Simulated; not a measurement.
**Cr_Si (−2) in a 72-atom cell of SiO2 (P3_121)**

One charge state (−2) of a substitutional impurity in SiO2 (P3_121), run in a cell of 72 host atoms with 1 Si taken out and 1 Cr put in.

Main program and level: unnamed code; plane-wave PAW DFT, r2SCAN; relaxation and single points of a defect supercell at fixed charge in a uniform background.

## 1. Set-up

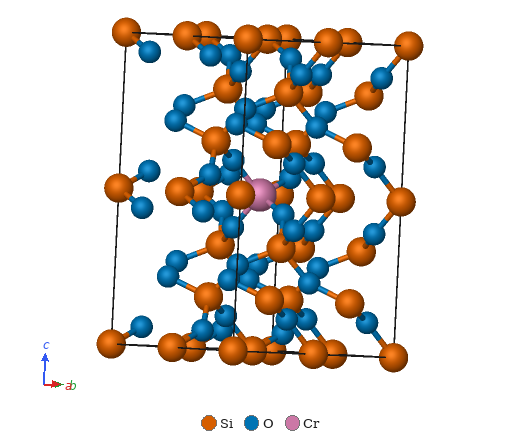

Start, viewed slightly off an axis; silicon orange, oxygen blue, chromium pink. Bonds to atoms that aren't drawn are left out. Some periodic images of atoms are drawn too.

The cell holds 72 atoms: 23 Si, 48 O and 1 Cr. Cell: a = 9.842 Å, b = 9.842 Å, c = 10.833 Å, α = 90.0°, β = 90.0°, γ = 120.0°. It derives from SiO2 (space group P3_121). Nearest the centre at fractional (0.266, 0.266, 0.500): Cr10 at 0.00 Å, O9 at 1.61 Å, O14 at 1.61 Å, O16 at 1.62 Å, O4 at 1.62 Å, Si30 at 3.06 Å, Si38 at 3.06 Å, Si12 at 3.06 Å. The cell carries charge −2.

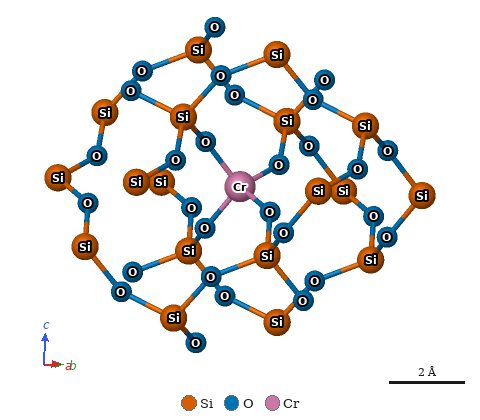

The atoms within 5 Å of the centre.

Screening for the image-charge correction: ε∞ = (2.49, 2.49, 2.52), ε0 = (4.64, 4.64, 4.86), computed on the host (DFPT, PBEsol, on the r2SCAN cell), and a cell off the functional's own equilibrium shifts the ionic part.

The cell's shortest repeat is 9.8 Å.

Spin is on, and the cell's moment is fixed at 4 μB.

## 2. Relaxing the atoms, r2SCAN

Each atom starts 0.05 Å or so off its site in a random direction: a symmetric start keeps its symmetry, and would miss off-centre moves and Jahn–Teller distortions. Forces are taken at one point at (¼, ¼, ¼). The cell holds 2 electrons more than the neutral one, with a uniform background that keeps it neutral on the whole. The moment is locked at 4 μB to get this spin state; other moments, where tried, are runs of their own.

File qm2_M4.relax/input.yaml:

```yaml
crystal:
  lattice:
    - [9.84220413, 0.0, 0.0]
    - [-4.92110207, 8.52359881, 0.0]
    - [0.0, 0.0, 10.83306953]
  atoms:
    - { symbol: Si, position: [0.26551436, 0.26551436, 0.0] }
    - { symbol: Si, position: [0.0, 0.23448564, 0.33333333] }
    - { symbol: Si, position: [0.23448564, 0.0, 0.16666667] }
    - { symbol: O, position: [0.13451903, 0.2066065, 0.39229212] }
    - { symbol: O, position: [0.2933935, 0.42791253, 0.05895878] }
    - { symbol: O, position: [0.07208747, 0.36548097, 0.22562545] }
    - { symbol: O, position: [0.2066065, 0.13451903, 0.10770788] }
    - { symbol: O, position: [0.36548097, 0.07208747, 0.27437455] }
    - { symbol: O, position: [0.42791253, 0.2933935, 0.44104122] }
    - { symbol: Cr, position: [0.26551436, 0.26551436, 0.5], spin: 4.0 }
    - { symbol: Si, position: [0.0, 0.23448564, 0.83333333] }
    - { symbol: Si, position: [0.23448564, 0.0, 0.66666667] }
    - { symbol: O, position: [0.13451903, 0.2066065, 0.89229212] }
    - { symbol: O, position: [0.2933935, 0.42791253, 0.55895878] }
    - { symbol: O, position: [0.07208747, 0.36548097, 0.72562545] }
    - { symbol: O, position: [0.2066065, 0.13451903, 0.60770788] }
    - { symbol: O, position: [0.36548097, 0.07208747, 0.77437455] }
    - { symbol: O, position: [0.42791253, 0.2933935, 0.94104122] }
    - { symbol: Si, position: [0.26551436, 0.76551436, 0.0] }
    - { symbol: Si, position: [0.0, 0.73448564, 0.33333333] }
    - { symbol: Si, position: [0.23448564, 0.5, 0.16666667] }
    - { symbol: O, position: [0.13451903, 0.7066065, 0.39229212] }
    - { symbol: O, position: [0.2933935, 0.92791253, 0.05895878] }
    - { symbol: O, position: [0.07208747, 0.86548097, 0.22562545] }
    - { symbol: O, position: [0.2066065, 0.63451903, 0.10770788] }
    - { symbol: O, position: [0.36548097, 0.57208747, 0.27437455] }
    - { symbol: O, position: [0.42791253, 0.7933935, 0.44104122] }
    - { symbol: Si, position: [0.26551436, 0.76551436, 0.5] }
    - { symbol: Si, position: [0.0, 0.73448564, 0.83333333] }
    - { symbol: Si, position: [0.23448564, 0.5, 0.66666667] }
    - { symbol: O, position: [0.13451903, 0.7066065, 0.89229212] }
    - { symbol: O, position: [0.2933935, 0.92791253, 0.55895878] }
    - { symbol: O, position: [0.07208747, 0.86548097, 0.72562545] }
    - { symbol: O, position: [0.2066065, 0.63451903, 0.60770788] }
    - { symbol: O, position: [0.36548097, 0.57208747, 0.77437455] }
    - { symbol: O, position: [0.42791253, 0.7933935, 0.94104122] }
    - { symbol: Si, position: [0.76551436, 0.26551436, 0.0] }
    - { symbol: Si, position: [0.5, 0.23448564, 0.33333333] }
    - { symbol: Si, position: [0.73448564, 0.0, 0.16666667] }
    - { symbol: O, position: [0.63451903, 0.2066065, 0.39229212] }
    - { symbol: O, position: [0.7933935, 0.42791253, 0.05895878] }
    - { symbol: O, position: [0.57208747, 0.36548097, 0.22562545] }
    - { symbol: O, position: [0.7066065, 0.13451903, 0.10770788] }
    - { symbol: O, position: [0.86548097, 0.07208747, 0.27437455] }
    - { symbol: O, position: [0.92791253, 0.2933935, 0.44104122] }
    - { symbol: Si, position: [0.76551436, 0.26551436, 0.5] }
    - { symbol: Si, position: [0.5, 0.23448564, 0.83333333] }
    - { symbol: Si, position: [0.73448564, 0.0, 0.66666667] }
    - { symbol: O, position: [0.63451903, 0.2066065, 0.89229212] }
    - { symbol: O, position: [0.7933935, 0.42791253, 0.55895878] }
    - { symbol: O, position: [0.57208747, 0.36548097, 0.72562545] }
    - { symbol: O, position: [0.7066065, 0.13451903, 0.60770788] }
    - { symbol: O, position: [0.86548097, 0.07208747, 0.77437455] }
    - { symbol: O, position: [0.92791253, 0.2933935, 0.94104122] }
    - { symbol: Si, position: [0.76551436, 0.76551436, 0.0] }
    - { symbol: Si, position: [0.5, 0.73448564, 0.33333333] }
    - { symbol: Si, position: [0.73448564, 0.5, 0.16666667] }
    - { symbol: O, position: [0.63451903, 0.7066065, 0.39229212] }
    - { symbol: O, position: [0.7933935, 0.92791253, 0.05895878] }
    - { symbol: O, position: [0.57208747, 0.86548097, 0.22562545] }
    - { symbol: O, position: [0.7066065, 0.63451903, 0.10770788] }
    - { symbol: O, position: [0.86548097, 0.57208747, 0.27437455] }
    - { symbol: O, position: [0.92791253, 0.7933935, 0.44104122] }
    - { symbol: Si, position: [0.76551436, 0.76551436, 0.5] }
    - { symbol: Si, position: [0.5, 0.73448564, 0.83333333] }
    - { symbol: Si, position: [0.73448564, 0.5, 0.66666667] }
    - { symbol: O, position: [0.63451903, 0.7066065, 0.89229212] }
    - { symbol: O, position: [0.7933935, 0.92791253, 0.55895878] }
    - { symbol: O, position: [0.57208747, 0.86548097, 0.72562545] }
    - { symbol: O, position: [0.7066065, 0.63451903, 0.60770788] }
    - { symbol: O, position: [0.86548097, 0.57208747, 0.77437455] }
    - { symbol: O, position: [0.92791253, 0.7933935, 0.94104122] }
  host:
    repeats: [2, 2, 2]
    atoms:
      - { symbol: Si, position: [0.53102872, 0.53102872, 0.0] }
      - { symbol: Si, position: [0.0, 0.46897128, 0.66666667] }
      # ... 7 more atoms of the perfect host
total_charge: -2
basis:
  ecutwfc: 500
  xc_grid: 2
hamiltonian:
  xc: r2scan
  pseudopotentials: { kind: paw, paw: { folder: soft_1 } }
kpoints:
  mp_grid: { grid: [1, 1, 1], shift: [0.25, 0.25, 0.25] }
magnetization:
  spin_polarized: true
  initial_magnetization: 4
  spin_locking: { lock_magnetization: hard }
scf:
  occupations: { method: fixed }
  max_iter: 80
output:
  forces: true
  charged_corrections:
    epsilon: [2.49, 2.49, 2.52]
    static_epsilon: [4.64, 4.64, 4.86]
    defect_position: [0.265514, 0.265514, 0.5]
relax:
  f_tol: 0.02
  max_steps: 80
  random_displacement: { amplitude: 0.05, seed: 2074 }
checkpoint:
  write: "../qm2_M4.relax.run"
  compress: false
  write_wavefunctions: true
  write_every: 100000
```

Command:

```sh
$ dft run input.yaml --threads 4 --pin off --max-ram 15073MiB --backend cpu --events-out ev --progress --plain --runs-dir out
```

Numbers of over 12 decimals in the logs are rounded to 6 here.

The log of the run:

```text
[... repeated set-up lines and file paths are left out, and long positions are rounded to six places ...]
Warning: This run holds its total moment fixed (magnetization.spin_locking.lock_magnetization: hard) and mixes its density by anderson or broyden (scf.mixing.algorithm, typed or taken by auto). [...]
Engine: dft, aarch64-unknown-linux-gnu
Pseudopotentials: kind: paw
Pseudopotential: Si, paw, valence charge 4, recommended cutoff 500 eV (meta_gga), soft_1/Si.paw
Pseudopotential: O, paw, valence charge 6, recommended cutoff 500 eV (meta_gga), soft_1/O.paw
Pseudopotential: Cr, paw, valence charge 14, recommended cutoff 500 eV (meta_gga), soft_1/Cr.paw
Functional definition: r2SCAN
  parameter k0 = 0.174
  parameter k1 = 0.065
  parameter a1 = 4.9479
  exchange = r2scan_x(k0 = k0, k1 = k1, a1 = a1)
  correlation = r2scan_c
Crystal: 72 atoms, lattice volume = 908.797 Å³
Basis set: ecut = 500 eV, 23025 PW (Γ), exchange–correlation on 144×144×160 points (8 copies of the dense FFT grid, shifted against one another)
Bands: 272, of which v1, the nominal top of the filled ones, is band 198 counted from 1 (197 counted from 0)
Symmetry: 1 space group operations
k-points: 1
Non-local potential: Si, projectors of the file, l = 0: 2, l = 1: 2, l = 2: 1
Non-local potential: O, projectors of the file, l = 0: 2, l = 1: 2, l = 2: 1
Non-local potential: Cr, projectors of the file, l = 0: 3, l = 1: 2, l = 2: 3, l = 3: 1
PAW form: soft (Blöchl's): semilocal exchange-correlation on the pseudo side does not see the compensation charge
PAW frozen core: Si, regenerated for the run's functional (the file was generated under x = pbe(κ = 0.804, μ = 0.219515), c = pbe(β = 0.066725))
PAW frozen core: O, regenerated for the run's functional (the file was generated under x = pbe(κ = 0.804, μ = 0.219515), c = pbe(β = 0.066725))
PAW frozen core: Cr, regenerated for the run's functional (the file was generated under x = pbe(κ = 0.804, μ = 0.219515), c = pbe(β = 0.066725))
PAW one-centre angular grid: Si, 302 points (default); XC on 160 Gauss nodes
PAW one-centre angular grid: O, 302 points (default); XC on 160 Gauss nodes
PAW one-centre angular grid: Cr, 590 points (default); XC on 160 Gauss nodes
Initial density: superposition of atomic densities (chi_scale 0.1, normalization cell, long waves kept (reshape's long-wave potential 0.46 eV rms))
Starting moments: Σ|m| = 4 μB on 1 of 72 sites
Initial wavefunctions: pseudopotential atomic-orbital guess
Functional: x = r2scan, c = r2scan; τ floored in thin density (d = 2e-4 eV/Å³)
SCF iter   1: F=—  HF=-45471.140779 eV  |F-HF|=—  |Δ(HF+E_count)|=         —  Δρ=6.42e-2 (↑6.31e-2 ↓6.42e-2)  dr2=1.60e2  dr2_τ=3.92e0  dr2_m=4.39e-1  M=4.000 μB ∫|m|=4.062 μB  β_m=1.20  ethr=3.10e-3  ⟨swp⟩=5.0  Hψ=1773  notcnv=0  defer=140
preconditioner: auto → Resta (q_TF=auto, 2.376 Å⁻¹)  ε∞=2.6  [insulator: Δε(μ)=0.328 eV  Ē_g=18.923 eV  n_scr=212 (ndim 8)  ℏωp=24.3 eV  f_vac=0.005  ε∞_Penn≈2.6]
spin=Collinear: Resta preconditioning applied to the charge; magnetization (m = ρ↑ − ρ↓) channel mixes plain (no charge-response kernel on spin).
SCF iter   2: F=—  HF=-45441.459966 eV  |F-HF|=—  |Δ(HF+E_count)|=    2.97e1  Δρ=3.21e-2 (↑3.12e-2 ↓3.21e-2)  dr2=4.26e1  dr2_τ=3.80e-1  dr2_m=9.25e-2  M=4.000 μB ∫|m|=4.162 μB  β_m=1.20  ethr=3.10e-3  ⟨swp⟩=4.0  Hψ=979  notcnv=0  defer=142  κ⁻¹=1.0e0(r=1)
SCF iter   3: F=—  HF=-45439.978375 eV  |F-HF|=—  |Δ(HF+E_count)|=    1.48e0  Δρ=3.81e-2 (↑3.81e-2 ↓1.65e-2)  dr2=2.13e1  dr2_τ=2.40e-1  dr2_m=2.36e0  M=4.000 μB ∫|m|=4.255 μB  β_m=1.20  ethr=3.10e-3  ⟨swp⟩=3.0  Hψ=957  notcnv=0  defer=143  κ⁻¹=1.1e-1(r=2)
SCF iter   4: F=—  HF=-45438.469510 eV  |F-HF|=—  |Δ(HF+E_count)|=    1.51e0  Δρ=1.61e-2 (↑1.61e-2 ↓1.52e-2)  dr2=4.97e0  dr2_τ=8.99e-2  dr2_m=5.87e-2  M=4.000 μB ∫|m|=4.158 μB  β_m=1.20  ethr=3.10e-3  ⟨swp⟩=2.5  Hψ=766  notcnv=0  defer=141  κ⁻¹=2.1e-2(r=3)
SCF iter   5: F=—  HF=-45439.265084 eV  |F-HF|=—  |Δ(HF+E_count)|=   7.96e-1  Δρ=9.34e-3 (↑9.29e-3 ↓9.34e-3)  dr2=1.61e0  dr2_τ=3.36e-2  dr2_m=3.07e-2  M=4.000 μB ∫|m|=4.137 μB  β_m=1.20  ethr=1.26e-3  ⟨swp⟩=3.5  Hψ=890  notcnv=0  defer=141  κ⁻¹=6.7e-3(r=4)
SCF iter   6: F=—  HF=-45439.628131 eV  |F-HF|=—  |Δ(HF+E_count)|=   3.63e-1  Δρ=5.43e-3 (↑5.43e-3 ↓4.56e-3)  dr2=4.24e-1  dr2_τ=9.89e-3  dr2_m=2.36e-2  M=4.000 μB ∫|m|=4.119 μB  β_m=1.20  ethr=4.06e-4  ⟨swp⟩=2.5  Hψ=883  notcnv=0  defer=142  κ⁻¹=2.3e-3(r=5)
SCF iter   7: F=—  HF=-45439.775002 eV  |F-HF|=—  |Δ(HF+E_count)|=   1.47e-1  Δρ=1.47e-3 (↑1.47e-3 ↓1.12e-3)  dr2=3.55e-2  dr2_τ=7.79e-4  dr2_m=1.95e-3  M=4.000 μB ∫|m|=4.105 μB  β_m=1.20  ethr=1.07e-4  ⟨swp⟩=2.5  Hψ=890  notcnv=0  defer=144  κ⁻¹=1.9e-4(r=6)
SCF iter   8: F=—  HF=-45439.790569 eV  |F-HF|=—  |Δ(HF+E_count)|=   1.56e-2  Δρ=9.06e-4 (↑9.06e-4 ↓6.99e-4)  dr2=1.26e-2  dr2_τ=2.69e-4  dr2_m=4.63e-4  M=4.000 μB ∫|m|=4.102 μB  β_m=1.20  ethr=8.97e-6  ⟨swp⟩=2.5  Hψ=881  notcnv=0  defer=144  κ⁻¹=3.7e-5(r=7)
SCF iter   9: F=—  HF=-45439.798399 eV  |F-HF|=—  |Δ(HF+E_count)|=   7.83e-3  Δρ=4.91e-4 (↑4.91e-4 ↓4.03e-4)  dr2=2.90e-3  dr2_τ=6.62e-5  dr2_m=4.79e-5  M=4.000 μB ∫|m|=4.101 μB  β_m=1.20  ethr=3.19e-6  ⟨swp⟩=2.0  Hψ=807  notcnv=0  defer=144  κ⁻¹=6.6e-6(r=8)
[...]
relax step  13: F+E_penalty+E_count = -45448.94401593 eV  Δ(F+E_penalty+E_count) = -9.471e-5 eV  max|allowed force component| = 2.658e-2 eV/Å  Δτ_max = 0.0085 Å  (8 SCF iters, accepted)
[...]
relax step  14: F+E_penalty+E_count = -45448.94437544 eV  Δ(F+E_penalty+E_count) = -3.595e-4 eV  max|allowed force component| = 1.043e-2 eV/Å  Δτ_max = 0.0044 Å  (7 SCF iters, accepted)
NSCF: frozen V_eff on 1 k-points
the band table was solved once a step of the walk had ended and its energy, with any forces and stress, was formed, with the checks that follow a solve (2923 applications of the Hamiltonian). They found nothing against the state; [...]
iter 1 solved again at ethr=1.05e-11 eV; its pass at ethr=3.10e-3 eV (dr2=4.16e-8 eV) is discarded
SCF iter   1: F=—  HF=-45448.944375 eV  |F-HF|=—  |Δ(HF+E_count)|=         —  Δρ=1.31e-6 (↑1.26e-6 ↓1.31e-6)  dr2=4.15e-8  dr2_τ=1.25e-9  dr2_m=2.00e-10  M=4.000 μB ∫|m|=4.071 μB  β_m=1.20  ethr=1.05e-11  ⟨swp⟩=1.0  Hψ=1510  notcnv=0
SCF iter   2: F=-45448.944375 eV  HF=-45448.944375 eV  |F-HF|=2.53e-8  |Δ(HF+E_count)|=   1.95e-8  Δρ=9.62e-7 (↑9.62e-7 ↓9.58e-7)  dr2=2.60e-8  dr2_τ=4.67e-10  dr2_m=5.35e-12  M=4.000 μB ∫|m|=4.071 μB  ethr=1.05e-11  ⟨swp⟩=2.0  Hψ=948  notcnv=0
SCF 15 converged in 2 iterations: F = -45448.944375 eV  dr2 = 2.60e-8
NSCF: frozen V_eff on 1 k-points
the band table was solved once a step of the walk had ended and its energy, with any forces and stress, was formed, with the checks that follow a solve (1882 applications of the Hamiltonian). They found nothing against the state; [...]
SCF converged after 2 iterations
Stability not checked: this state was not tested for a lower state beside it, because the mixer in use, unlike msr1, does not test its closes by its own steps (another_mixer; see scf.mixing.algorithm and scf.lower_state_search)
Magnetization: 4.0000 μB (200.0000 up, 196.0000 down)
Absolute magnetization: 4.0765 μB (∫|ρ↑−ρ↓|, with the PAW one-centre terms)
Spin contamination: 0.0100 ħ² per cell (⟨S²⟩ above its minimum at these occupations)
Per-site moments (μB) at R_I (Å): [(3.772286528090373e-5, 0.664025), (0.000843119, 0.644914), (4.002706646659472e-5, 0.662514), [... 69 left out ...]
Free energy (F): -45448.944375 eV
Harris-Foulkes:  -45448.944375 eV  (|F-HF|=2.53e-8)
Internal energy: -45448.944375 eV  (E = F + TS)
E sigma→0 (E₀):  -45448.944375 eV
Fermi energy:    7.350471 (↑ 7.350471, ↓ 3.357119) eV
--- Per-component energies (eV) ---
  E_band       = -2181.637813
  E_kinetic    = 9676.404399
  E_local      = -25496.500853  (includes V_loc(G=0)·N_el)
  E_nonlocal   = 3029.381655
  E_hartree    = 9563.225089
  E_xc         = -4795.185082
  E_vxc        = -6355.879165  (∫ρ·V_xc dr)
  E_paw        = -21121.857546  (= ΣΔE_a)
  E_vpaw       = -2560.417412  (= ΣTr[D̂ρ^β])
  E_aug_tail   = 0.013803  (compensation charges beyond the density's cutoff)
  E_vtau       = 398.908664  (kinetic-family band-sum trace: ∫τ·v_τ [+ j·A + Jᵃ·Aᵃ] dr)
  E_ewald      = -16300.862378
  E_core_change = -3.563462  (= ΣΔE_core)
  E_smearing   = -0.000000  (= −TS)
  E_closure    = -0.000000  (closes the sum)
  E_deformation_potential = -23.870562  (in the stress; not in F)
  Σ components = -45448.944375   (vs F -45448.944375, Δ=0.00e0)
--- Forces (eV/Å), atoms counted from 1 ---
  atom   1  Si    -0.00433327    -0.00563038    -0.00005302
  atom   2  Si     0.00134525    -0.00013410     0.00265982
  [... 1 atom left out ...]
  atom   4  O     -0.00823751    -0.00180624    -0.00063605
  [... 4 atoms left out ...]
  atom   9  O     -0.00433975     0.00392776     0.00554313
  atom  10  Cr     0.00031440     0.00109423     0.00021059
  [... 1 atom left out ...]
  atom  12  Si    -0.00105339    -0.00016765    -0.00230600
  [... 1 atom left out ...]
  atom  14  O      0.00310380    -0.00114633    -0.00344074
  [... 1 atom left out ...]
  atom  16  O      0.00192433    -0.00580078     0.00006334
  [... 13 atoms left out ...]
  atom  30  Si    -0.00085189     0.00345545     0.00157059
  [... 1 atom left out ...]
  atom  32  O      0.00352557     0.00041349    -0.00349194
  [... 5 atoms left out ...]
  atom  38  Si     0.00611104     0.00014171    -0.00392392
  [... 34 atoms left out ...]
  max |Σ_I F_I| component: 1.02e-3 eV/Å
--- Charged-cell corrections in eV (Makov–Payne, q = -2.000 e, ε = [4.640, 4.640, 4.860]) ---
  F (periodic)     = -45448.944375  (uncorrected; the corrections below are reported, never added to it)
  E_corr1          = +1.791898  (monopole, q²α_M/2ε̄L, of the cell on which ε is isotropic)
  F Makov-Payne    = -45447.152477  (F + E_corr1; no measured alignment; for a localised charge, not one spread in a band: unchecked)
  no potential alignment in this run, which stands beside a crystal: run the host's input off dft write-host-input, and read the two finished runs by dft place-levels (neither reads a slab, a wire or a sheet, whose cell leaves a vacuum)
--- Band table (eV) ---
  k-point 0 ↑: bands = ["-67.9176", "-38.1761", "-38.1637", "-38.1571", [... 264 left out ...] "14.9397", "14.9711", "15.0375", "15.1137"]
  k-point 0 ↓: bands = ["-63.3047", "-33.9185", "-33.9045", "-32.7870", [... 264 left out ...] "14.9698", "14.9851", "15.0668", "15.1467"]
--- Relaxed structure (14 steps of the walk, 13 accepted, 0 SCFs on fresh bases) ---
  F+E_penalty+E_count = -45448.94437544 eV   max|allowed force component| = 1.043e-2 eV/Å
  atoms:
    - { symbol: Si, position: [0.272180, 0.271775, 0.000625] }
    - { symbol: Si, position: [0.005453, 0.217044, 0.329629] }
    [... 1 atom left out ...]
    - { symbol: O, position: [0.132565, 0.172863, 0.364906] }
    [... 4 atoms left out ...]
    - { symbol: O, position: [0.486895, 0.349650, 0.419730] }
    - { symbol: Cr, position: [0.283559, 0.283224, 0.500643] }
    [... 1 atom left out ...]
    - { symbol: Si, position: [0.217419, 0.005011, 0.671597] }
    [... 1 atom left out ...]
    - { symbol: O, position: [0.350140, 0.486505, 0.581689] }
    [... 1 atom left out ...]
    - { symbol: O, position: [0.173206, 0.132084, 0.636294] }
    [... 13 atoms left out ...]
    - { symbol: Si, position: [0.245745, 0.518143, 0.671990] }
    [... 1 atom left out ...]
    - { symbol: O, position: [0.282214, 0.938865, 0.559585] }
    [... 5 atoms left out ...]
    - { symbol: Si, position: [0.518515, 0.245364, 0.329308] }
    [... 34 atoms left out ...]
```

The job ended after 8.9 min (4 threads of Arm Neoverse V2, shared host; peak memory 3.7 GiB; 35 min of CPU time).

(Continued in part 2 of 2.)

[Logs are printed without paths, hosts, clocks, repeated set-up lines and the standing remarks that a program may print on its own settings, such as how far it seeks lower states.]

[Hosts, paths, dates, database ids (printed as entryN), source tags and the programs' standing remarks are cut or masked in the printed files.]

[A defect's name tells the site on which it was built; relaxed atoms can leave that site.]

[For some hosts the program warned that the k-mesh of the response run may be too coarse for force constants and the static dielectric constant; such warnings are not shown here.]
